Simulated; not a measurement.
**Molecular dynamics of C₃H₁₂BNSi**

- system: C₃H₁₂BNSi
- method: RKS r2SCAN-d4/6-31G*

The geometry comes from this level: PBE0-D4/def2-TZVP. Figures and captions count atoms from 1; the log counts them from 0 in places.

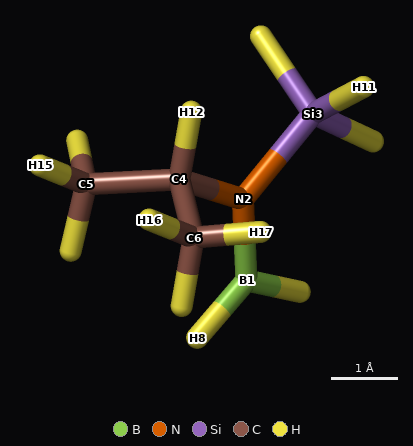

Figure 1. The structure as given in the input (stick view, seen at a tilt; atoms are numbered from 1 in the order of the input). Bond lengths as drawn: B–H 1.20 Å, B–N 1.40 Å, C–C 1.52 Å, C–H 1.09 to 1.10 Å, C–N 1.48 Å, H–Si 1.48 to 1.49 Å and N–Si 1.75 Å.

## Input file
```yaml
crystal:
  periodic: [false, false, false]
  atoms:
    - {symbol: B, position_ang: [-0.163170, -1.691440, -0.760250]}
    - {symbol: N, position_ang: [0.437109, -0.640724, -0.064379]}
    - {symbol: Si, position_ang: [2.046657, -0.752051, 0.601535]}
    - {symbol: C, position_ang: [-0.241347, 0.653108, 0.165569]}
    - {symbol: C, position_ang: [-0.529213, 1.360574, -1.147090]}
    - {symbol: C, position_ang: [-1.491204, 0.474058, 1.009406]}
    - {symbol: H, position_ang: [0.447194, -2.710900, -0.909442]}
    - {symbol: H, position_ang: [-1.271659, -1.576506, -1.201694]}
    - {symbol: H, position_ang: [2.902646, 0.318932, 0.021049]}
    - {symbol: H, position_ang: [2.615226, -2.085372, 0.302955]}
    - {symbol: H, position_ang: [1.994775, -0.527775, 2.072458]}
    - {symbol: H, position_ang: [0.454620, 1.284436, 0.735633]}
    - {symbol: H, position_ang: [0.387800, 1.497787, -1.723780]}
    - {symbol: H, position_ang: [-1.228842, 0.777106, -1.749586]}
    - {symbol: H, position_ang: [-0.971663, 2.342563, -0.964240]}
    - {symbol: H, position_ang: [-1.948255, 1.442180, 1.226952]}
    - {symbol: H, position_ang: [-1.254075, -0.015589, 1.956155]}
    - {symbol: H, position_ang: [-2.224199, -0.138989, 0.480547]}
basis:
  gaussian: {orbitals: "6-31G*"}
hamiltonian: {xc: {name: r2SCAN}, dispersion: d4}
md: {timestep: 1 fs, n_steps: 20, ensemble: nve, temperature: 1500, initial_velocities: maxwell_boltzmann, seed: 389}
```

Machine: 4 threads of AMD EPYC, 15 GiB of memory available, shared host.

Run as:
```bash
dft run in.yaml --threads 4 --pin off --events-out ev --progress --plain --max-ram 11315MiB
```

## Output
```
Functional definition: r2SCAN
  name "r2SCAN"
  cite "Furness, Kaplan, Ning, Perdew & Sun, J. Phys. Chem. Lett. 11, 8208 (2020) doi:10.1021/acs.jpclett.0c02405"
  cite "Furness, Kaplan, Ning, Perdew & Sun, J. Phys. Chem. Lett. 11, 9248 (2020) doi:10.1021/acs.jpclett.0c03077"
  parent r2scan
  parameter k0 = 0.174
  parameter k1 = 0.065
  parameter a1 = 4.9479
  exchange = r2scan_x(k0 = k0, k1 = k1, a1 = a1)
  correlation = r2scan_c
1564 factors; their error is unknown
mean field evaluation 1: about -13337.4498 eV, gradient 6.5e1 eV
mean field evaluation 2: about -13320.4859 eV, gradient 1.0e2 eV
mean field evaluation 4: about -13346.9876 eV, gradient 5.1e0 eV
mean field evaluation 8: about -13346.9274 eV, gradient 4.4e-1 eV
mean field evaluation 16: about -13346.9277 eV, gradient 6.2e-5 eV
mean field -13346.92772376 eV, -490.4905469758 hartree, gradient 6.2e-5 eV, S^2 0.000000; 0 other end points of the search recorded, 0 dependent functions left out
the calculation of the forces begins
reference -13346.92773423 eV, -490.4905473606 hartree; 28, 28 occupied and 90, 90 virtual orbitals, 1564 factors
md step     0: t =     0.00 fs  T =  1500.0 K  F+E_penalty+E_count = -13347.04263679 eV  E_kin = 3.102240 eV  conserved = -13343.94039682 eV  (26 SCF iters)
these checks for a lower state are left out or cut short: starts, cluster_reference, orbital_swaps, neighbouring_geometries, increment
1564 factors; their error is unknown
mean field -13346.69372435 eV, -490.4819476559 hartree, gradient 2.6e-5 eV, S^2 0.000000; 0 other end points of the search recorded, 0 dependent functions left out
[... from here on the field's lines of each further geometry are left out, up to the last ...]
md step     1: t =     1.00 fs  T =  1390.8 K  F+E_penalty+E_count = -13346.80877574 eV  E_kin = 2.876457 eV  conserved = -13343.93231839 eV  (30 SCF iters, 3 dispersion substeps)
md step     2: t =     2.00 fs  T =  1149.8 K  F+E_penalty+E_count = -13346.28935774 eV  E_kin = 2.378047 eV  conserved = -13343.91131087 eV  (29 SCF iters, 3 dispersion substeps)
md step     3: t =     3.00 fs  T =   908.4 K  F+E_penalty+E_count = -13345.78710853 eV  E_kin = 1.878699 eV  conserved = -13343.90840929 eV  (31 SCF iters, 3 dispersion substeps)
md step     4: t =     4.00 fs  T =   704.4 K  F+E_penalty+E_count = -13345.37045709 eV  E_kin = 1.456744 eV  conserved = -13343.91371293 eV  (31 SCF iters, 3 dispersion substeps)
md step     5: t =     5.00 fs  T =   515.4 K  F+E_penalty+E_count = -13344.97479432 eV  E_kin = 1.065859 eV  conserved = -13343.90893526 eV  (31 SCF iters, 3 dispersion substeps)
md step     6: t =     6.00 fs  T =   365.1 K  F+E_penalty+E_count = -13344.65622336 eV  E_kin = 0.755023 eV  conserved = -13343.90120085 eV  (30 SCF iters, 3 dispersion substeps)
md step     7: t =     7.00 fs  T =   303.1 K  F+E_penalty+E_count = -13344.52461267 eV  E_kin = 0.626808 eV  conserved = -13343.89780510 eV  (31 SCF iters, 3 dispersion substeps)
md step     8: t =     8.00 fs  T =   358.1 K  F+E_penalty+E_count = -13344.63844019 eV  E_kin = 0.740630 eV  conserved = -13343.89781059 eV  (30 SCF iters, 3 dispersion substeps)
md step     9: t =     9.00 fs  T =   531.8 K  F+E_penalty+E_count = -13345.00197730 eV  E_kin = 1.099804 eV  conserved = -13343.90217314 eV  (29 SCF iters, 3 dispersion substeps)
md step    10: t =    10.00 fs  T =   781.7 K  F+E_penalty+E_count = -13345.53472005 eV  E_kin = 1.616636 eV  conserved = -13343.91808429 eV  (30 SCF iters, 3 dispersion substeps)
md step    11: t =    11.00 fs  T =   996.8 K  F+E_penalty+E_count = -13345.99540917 eV  E_kin = 2.061613 eV  conserved = -13343.93379643 eV  (29 SCF iters, 3 dispersion substeps)
md step    12: t =    12.00 fs  T =  1078.3 K  F+E_penalty+E_count = -13346.15957490 eV  E_kin = 2.230165 eV  conserved = -13343.92940974 eV  (30 SCF iters, 3 dispersion substeps)
md step    13: t =    13.00 fs  T =  1051.5 K  F+E_penalty+E_count = -13346.08848771 eV  E_kin = 2.174756 eV  conserved = -13343.91373153 eV  (30 SCF iters, 3 dispersion substeps)
md step    14: t =    14.00 fs  T =  1005.6 K  F+E_penalty+E_count = -13345.99339708 eV  E_kin = 2.079664 eV  conserved = -13343.91373262 eV  (31 SCF iters, 3 dispersion substeps)
md step    15: t =    15.00 fs  T =   954.1 K  F+E_penalty+E_count = -13345.89060906 eV  E_kin = 1.973255 eV  conserved = -13343.91735434 eV  (31 SCF iters, 3 dispersion substeps)
md step    16: t =    16.00 fs  T =   877.2 K  F+E_penalty+E_count = -13345.72729756 eV  E_kin = 1.814224 eV  conserved = -13343.91307382 eV  (31 SCF iters, 3 dispersion substeps)
md step    17: t =    17.00 fs  T =   793.1 K  F+E_penalty+E_count = -13345.54947315 eV  E_kin = 1.640201 eV  conserved = -13343.90927215 eV  (49 SCF iters, 3 dispersion substeps)
md step    18: t =    18.00 fs  T =   727.1 K  F+E_penalty+E_count = -13345.41190108 eV  E_kin = 1.503693 eV  conserved = -13343.90820806 eV  (31 SCF iters, 3 dispersion substeps)
md step    19: t =    19.00 fs  T =   690.9 K  F+E_penalty+E_count = -13345.33617733 eV  E_kin = 1.428947 eV  conserved = -13343.90723054 eV  (32 SCF iters, 3 dispersion substeps)
the calculation of the forces begins
reference -13345.22913038 eV, -490.4281248203 hartree; 28, 28 occupied and 90, 90 virtual orbitals, 1564 factors
1564 factors; their error is unknown
mean field evaluation 192: about -13344.3002 eV, gradient 2.2e1 eV
mean field -13345.22911974 eV, -490.4281244292 hartree, gradient 1.2e-5 eV, S^2 0.000000; 1 other end points of the search recorded, 0 dependent functions left out
the calculation of the forces begins
reference -13345.22913038 eV, -490.4281248203 hartree; 28, 28 occupied and 90, 90 virtual orbitals, 1564 factors
md step    20: t =    20.00 fs  T =   694.0 K  F+E_penalty+E_count = -13345.34145862 eV  E_kin = 1.435234 eV  conserved = -13343.90622446 eV  (49 SCF iters, 3 dispersion substeps)
```

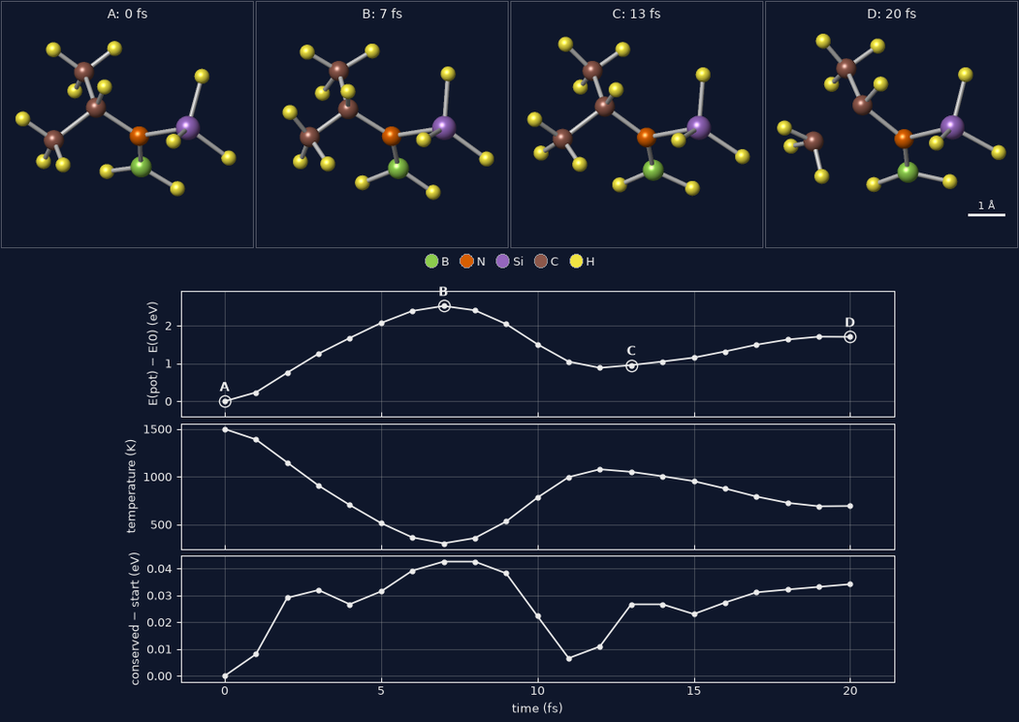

Figure 2. Frames of the molecular dynamics (ball-and-stick, seen at a tilt) above the curves, on which the letters mark them. The trajectory kept here has 21 frames over 20 fs. The temperature starts at 1500 K, ranges from 303 to 1500 K and averages 877 K over the second half. The potential energy ends 1.701 eV above its first value. The conserved quantity stays within 0.043 eV. After an unweighted best fit of the last frame on the first, the root-mean-square displacement is 0.28 Å, and H18 has moved furthest (0.62 Å).

```
Total energy: -13345.34146926 eV, -490.4322531981 hartree
Atom 0 at    -0.131718    -1.835280    -0.673931 Å, force    -1.044142    -0.980469    -1.351674 eV/Å
Atom 1 at     0.410106    -0.730886    -0.094121 Å, force     0.721653     3.199896     0.684417 eV/Å
Atom 2 at     2.059330    -0.740498     0.579986 Å, force     0.322746    -0.127497     0.219188 eV/Å
Atom 3 at    -0.164181     0.682459     0.119878 Å, force    -2.267924    -1.428332     1.408733 eV/Å
Atom 4 at    -0.524389     1.485251    -1.120885 Å, force     0.364124    -1.444293    -2.474570 eV/Å
Atom 5 at    -1.615954     0.491921     1.035111 Å, force     1.894229    -1.104424    -1.196727 eV/Å
Atom 6 at     0.778435    -2.590984    -0.863087 Å, force    -0.622621    -1.019665    -0.140961 eV/Å
Atom 7 at    -1.322128    -1.915360    -1.060045 Å, force     1.096098     0.004969     0.358292 eV/Å
Atom 8 at     2.910287     0.372496     0.014388 Å, force    -0.357021    -0.092308     0.144531 eV/Å
Atom 9 at     2.852030    -1.986495     0.332502 Å, force    -0.386859     0.059016    -0.040657 eV/Å
Atom 10 at     1.943004    -0.559145     2.079257 Å, force     0.064072     0.070296    -0.435980 eV/Å
Atom 11 at     0.741434     1.181315     0.546896 Å, force    -1.339126     0.402275     0.694267 eV/Å
Atom 12 at     0.367450     1.561296    -1.793550 Å, force    -0.305961    -0.377059     0.295037 eV/Å
Atom 13 at    -1.354443     1.021929    -1.802113 Å, force     1.187187     0.829221     1.503193 eV/Å
Atom 14 at    -0.694989     2.530299    -0.910097 Å, force    -0.721064     0.365574     0.512639 eV/Å
Atom 15 at    -2.032427     1.308541     1.522127 Å, force     0.464794     2.639948     1.516391 eV/Å
Atom 16 at    -1.594884    -0.307767     1.818255 Å, force     0.270797     0.243997    -1.006711 eV/Å
Atom 17 at    -2.495861     0.417086     0.376326 Å, force     0.659019    -1.241145    -0.689409 eV/Å
Dipole moment:    -0.061317     0.416456     0.087956 e Å
```

## Trajectory as extended XYZ (Å, eV, eV/Å), 6 of the 21 frames kept, from step=0 to step=20
```
18
Properties=species:S:1:pos:R:3:forces:R:3 step=0 time_fs=0.0 energy=-13347.04264 temperature=1500.0
B    -0.1632   -1.6914   -0.7602   -0.1230  -0.2570  -0.1594
N     0.4371   -0.6407   -0.0644    0.0314  -0.0690  -0.0151
Si    2.0467   -0.7521    0.6015    0.2213  -0.0253   0.0885
C    -0.2413    0.6531    0.1656   -0.0142   0.2130   0.0810
C    -0.5292    1.3606   -1.1471   -0.0177   0.0340  -0.1073
C    -1.4912    0.4741    1.0094   -0.0912  -0.0339   0.0585
H     0.4472   -2.7109   -0.9094    0.0265  -0.0578  -0.0112
H    -1.2717   -1.5765   -1.2017   -0.0737   0.0206  -0.0259
H     2.9026    0.3189    0.0210    0.0522   0.0325  -0.0055
H     2.6152   -2.0854    0.3030    0.0341  -0.0295   0.0027
H     1.9948   -0.5278    2.0725    0.0263   0.0077   0.0565
H     0.4546    1.2844    0.7356    0.0818   0.0987   0.0774
H     0.3878    1.4978   -1.7238    0.1299   0.0150  -0.0858
H    -1.2288    0.7771   -1.7496   -0.0923  -0.0729  -0.0792
H    -0.9717    2.3426   -0.9642   -0.0624   0.1385   0.0289
H    -1.9483    1.4422    1.2270   -0.0629   0.1382   0.0294
H    -1.2541   -0.0156    1.9562    0.0322  -0.0753   0.1329
H    -2.2242   -0.1390    0.4805   -0.0983  -0.0776  -0.0665
18
Properties=species:S:1:pos:R:3:forces:R:3 step=4 time_fs=4.0 energy=-13345.37046 temperature=704.4
B    -0.1401   -1.7328   -0.7671    0.4279   0.4134   1.1055
N     0.3970   -0.6166   -0.0509    1.3091  -2.0009  -0.5858
Si    2.0645   -0.7629    0.5919   -1.0646   0.9567   0.6666
C    -0.3090    0.6444    0.1834    4.1244   1.3795  -2.3525
C    -0.5119    1.3805   -1.1333   -0.9735   0.5967   1.4815
C    -1.4571    0.5038    0.9420   -3.0838  -0.3362   3.7276
H     0.3975   -2.7998   -0.9368    0.5905   0.4142   0.1313
H    -1.2533   -1.7480   -1.0783   -1.2353   0.3775  -0.5556
H     2.7869    0.4430    0.0788    0.3383  -0.3573  -0.1424
H     2.6847   -2.1098    0.3979   -0.1084   0.3327  -0.1995
H     1.9124   -0.4654    2.0692    0.2332  -0.2594  -0.2587
H     0.1871    1.3345    0.8847    1.8825  -0.3266  -0.6191
H     0.4060    1.4176   -1.7044    0.1036   0.5086  -0.3337
H    -1.2971    0.8513   -1.6237   -0.4648  -0.7568  -1.1112
H    -1.0272    2.3332   -0.8554    0.9701  -0.0157  -0.5946
H    -1.6186    1.6099    1.3350   -1.4374  -2.4683  -0.7370
H    -1.1352   -0.1217    1.7916   -0.2335   0.5141   0.5691
H    -2.1345   -0.2132    0.4699   -1.3782   1.0278  -0.1918
18
Properties=species:S:1:pos:R:3:forces:R:3 step=8 time_fs=8.0 energy=-13344.63844 temperature=358.1
B    -0.1157   -1.7689   -0.7599   -2.3017   0.7549   0.8877
N     0.3709   -0.6136   -0.0439    1.9747  -2.8134  -1.1782
Si    2.0768   -0.7686    0.5855   -1.7448   1.7897   0.5753
C    -0.3267    0.6518    0.1736    5.6235   1.4425  -2.0665
C    -0.5051    1.4056   -1.1043   -1.9014  -1.9249  -1.6551
C    -1.4604    0.5256    0.9183   -3.5710  -4.4581   3.3188
H     0.4317   -2.8300   -0.9457    0.6485   0.5291   0.1444
H    -1.3663   -1.8623   -1.0261    1.3323   0.4978  -0.0067
H     2.7209    0.5137    0.1156    0.4400  -0.6301  -0.2011
H     2.7401   -2.0906    0.4626   -0.0572   0.1601  -0.3706
H     1.8639   -0.4399    2.0347    0.2977  -0.3134   0.0443
H     0.1847    1.3349    0.9379    1.5004  -0.9029  -1.4667
H     0.4247    1.4097   -1.7225   -0.8519   0.4602   0.2642
H    -1.4136    0.8265   -1.6503    2.1961   1.1475   0.5928
H    -0.9602    2.3412   -0.8256    0.2735   1.0332  -0.3810
H    -1.5049    1.4782    1.3585   -2.4751   1.3067   0.7685
H    -1.0583   -0.1576    1.7082   -0.9260   0.4837   0.4010
H    -2.2262   -0.1364    0.4384   -0.4576   1.4373   0.3288
18
Properties=species:S:1:pos:R:3:forces:R:3 step=12 time_fs=12.0 energy=-13346.15957 temperature=1078.3
B    -0.1195   -1.7948   -0.7399   -1.0268   0.5331   0.7944
N     0.3657   -0.6403   -0.0495    1.8654  -2.0622  -1.3383
Si    2.0797   -0.7649    0.5822   -1.9097   1.4181   0.1946
C    -0.2791    0.6754    0.1402    0.9866  -0.7702   0.7609
C    -0.5206    1.4137   -1.0920    1.0290   2.3701  -0.2464
C    -1.5048    0.5023    0.9361   -0.5475   0.9838   1.7935
H     0.5588   -2.7819   -0.9327    0.1605   0.4040   0.1297
H    -1.3188   -1.9045   -0.9843    0.5040   0.3008  -0.2223
H     2.7223    0.4964    0.1208    0.5147  -0.2755  -0.3026
H     2.7875   -2.0484    0.4722    0.0270  -0.1256  -0.4048
H     1.8591   -0.4597    2.0093    0.2170  -0.1615   0.4740
H     0.4003    1.2212    0.7987    0.3023   0.3443   0.0005
H     0.3504    1.4682   -1.7209    0.6599   0.1208  -0.4308
H    -1.2677    0.9340   -1.6249   -1.8219  -0.9410  -1.3926
H    -0.8377    2.4606   -0.8575    0.0707  -0.6462  -0.1857
H    -1.7289    1.4597    1.4591   -0.2615  -0.3471  -0.4209
H    -1.1110   -0.1404    1.6997   -0.8294  -0.8707   0.9669
H    -2.3989    0.1283    0.4411    0.0597  -0.2749  -0.1701
18
Properties=species:S:1:pos:R:3:forces:R:3 step=16 time_fs=16.0 energy=-13345.72730 temperature=877.2
B    -0.1344   -1.8135   -0.7086    1.9237  -0.1846   0.4030
N     0.3808   -0.6881   -0.0691    1.2913   0.4185  -0.5473
Si    2.0725   -0.7538    0.5802   -1.1541   0.3524   0.3356
C    -0.2152    0.6905    0.1157   -1.0274  -1.9303   2.5069
C    -0.5278    1.4441   -1.0892    0.5277   0.7591  -3.2551
C    -1.5599    0.4829    0.9770   -0.2649   2.6159   1.5513
H     0.7066   -2.6760   -0.9005   -0.5600  -0.0903   0.0461
H    -1.2291   -1.9053   -0.9832   -1.8160  -0.1242  -0.6847
H     2.7986    0.4361    0.0820    0.2666   0.0185  -0.2127
H     2.8346   -2.0190    0.4220   -0.1975   0.0333  -0.2634
H     1.8883   -0.5052    2.0436    0.1728  -0.0578   0.0036
H     0.6559    1.1459    0.6397   -1.2481   0.7786   0.4207
H     0.3434    1.5425   -1.7634    0.1774  -0.4147   0.1329
H    -1.2976    0.9595   -1.7474    0.2028   0.5253   0.7941
H    -0.7158    2.5138   -0.9112   -0.7249  -0.3114   0.3922
H    -1.9987    1.4406    1.5285    1.8337  -1.1178  -0.7069
H    -1.2976   -0.2191    1.8015   -0.8398   0.0210  -0.7020
H    -2.5404    0.3662    0.4301    1.4365  -1.2913  -0.2144
18
Properties=species:S:1:pos:R:3:forces:R:3 step=20 time_fs=20.0 energy=-13345.34146 temperature=694.0
B    -0.1317   -1.8353   -0.6739   -1.0441  -0.9805  -1.3517
N     0.4101   -0.7309   -0.0941    0.7217   3.1999   0.6844
Si    2.0593   -0.7405    0.5800    0.3227  -0.1275   0.2192
C    -0.1642    0.6825    0.1199   -2.2679  -1.4283   1.4087
C    -0.5244    1.4853   -1.1209    0.3641  -1.4443  -2.4746
C    -1.6160    0.4919    1.0351    1.8942  -1.1044  -1.1967
H     0.7784   -2.5910   -0.8631   -0.6226  -1.0197  -0.1410
H    -1.3221   -1.9154   -1.0600    1.0961   0.0050   0.3583
H     2.9103    0.3725    0.0144   -0.3570  -0.0923   0.1445
H     2.8520   -1.9865    0.3325   -0.3869   0.0590  -0.0407
H     1.9430   -0.5591    2.0793    0.0641   0.0703  -0.4360
H     0.7414    1.1813    0.5469   -1.3391   0.4023   0.6943
H     0.3674    1.5613   -1.7935   -0.3060  -0.3771   0.2950
H    -1.3544    1.0219   -1.8021    1.1872   0.8292   1.5032
H    -0.6950    2.5303   -0.9101   -0.7211   0.3656   0.5126
H    -2.0324    1.3085    1.5221    0.4648   2.6399   1.5164
H    -1.5949   -0.3078    1.8183    0.2708   0.2440  -1.0067
H    -2.4959    0.4171    0.3763    0.6590  -1.2411  -0.6894
```

## Summary

```csv
quantity,value
outcome,finished
mean temperature over the second half,877 K
trajectory,"20 steps, 20 fs"
ensemble,nve
temperature in the input,1500 K
time step,1 fs
potential energy (last step),−13345.3415 eV
mean-field energy (last step),−13345.2291 eV
dispersion energy (last step),−0.1123 eV
SCF solution under orbital rotations (last step),stable
largest force (length of the vector) (last step),3.351 eV/Å
dipole moment (last step),2.07 D
wall time,25 s (CPU time 93 s)
peak memory,0.74 GiB
```

So short a trajectory is not equilibrated.
